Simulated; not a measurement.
# BAs: the cost of one run

Computed with an electronic-structure code (DFT PBEsol, scalar-relativistic, plane waves, PAW, unless a step's input says otherwise).

2 further runs of the same task are left out: 2 set aside as unsound or not needed.

## Step 1: The system as given

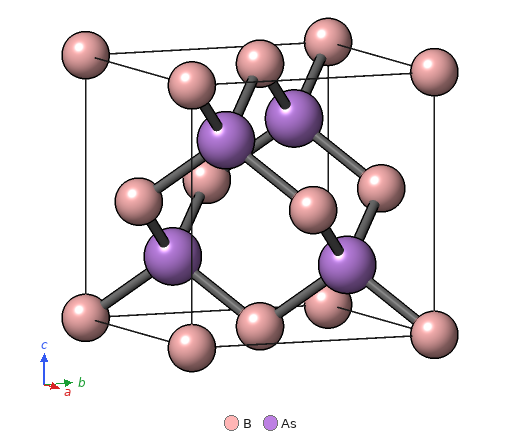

Start, viewed slightly off an axis; boron pink, arsenic purple. Atoms on the faces are drawn again on the opposite ones. The cell drawn here is the conventional one.

As a file:

```xyz
2
Lattice="0.0000 2.3839 2.3839 2.3839 0.0000 2.3839 2.3839 2.3839 0.0000" Properties=species:S:1:pos:R:3 pbc="T T T"
B     0.0000    0.0000    0.0000
As    3.5759    3.5759    3.5759
```

It is the result of an earlier relaxation at this level (volume 13.55 Å³/atom; gap on the mesh: 1.08 eV).

## Step 2: The cell under 4 GPa

What is minimised here is the enthalpy; the energy can go up as the cell is squeezed.

File input.yaml:

```yaml
crystal:
  lattice:
    - [0.0, 2.3839379056, 2.3839379056]
    - [2.3839379056, 0.0, 2.3839379056]
    - [2.3839379056, 2.3839379056, 0.0]
  atoms:
    - { symbol: B, position: [0.0, 0.0, 0.0] }
    - { symbol: As, position: [0.75, 0.75, 0.75] }
basis:
  ecutwfc: 420
kpoints:
  mp_grid: { grid: [10, 10, 10] }
hamiltonian:
  xc: pbesol
scf:
  occupations: { method: fixed }
output:
  forces: true
  stress: true
  eigenvalues: true
relax:
  adjacent_minimum: "off"
  f_tol: 0.001
  max_steps: 60
  cell: { stress_tol: 0.02, p_target: 4.0 }
```

Started as:

```sh
$ dft run input.yaml --threads 1 --pin off --max-ram 3072MiB --backend cpu --events-out ev --progress --plain --runs-dir out
```

What time and memory should one allow on 1 thread of AMD EPYC 9R45 (Zen 5), shared host?

About 3.8 s, with a peak of 0.37 GiB.
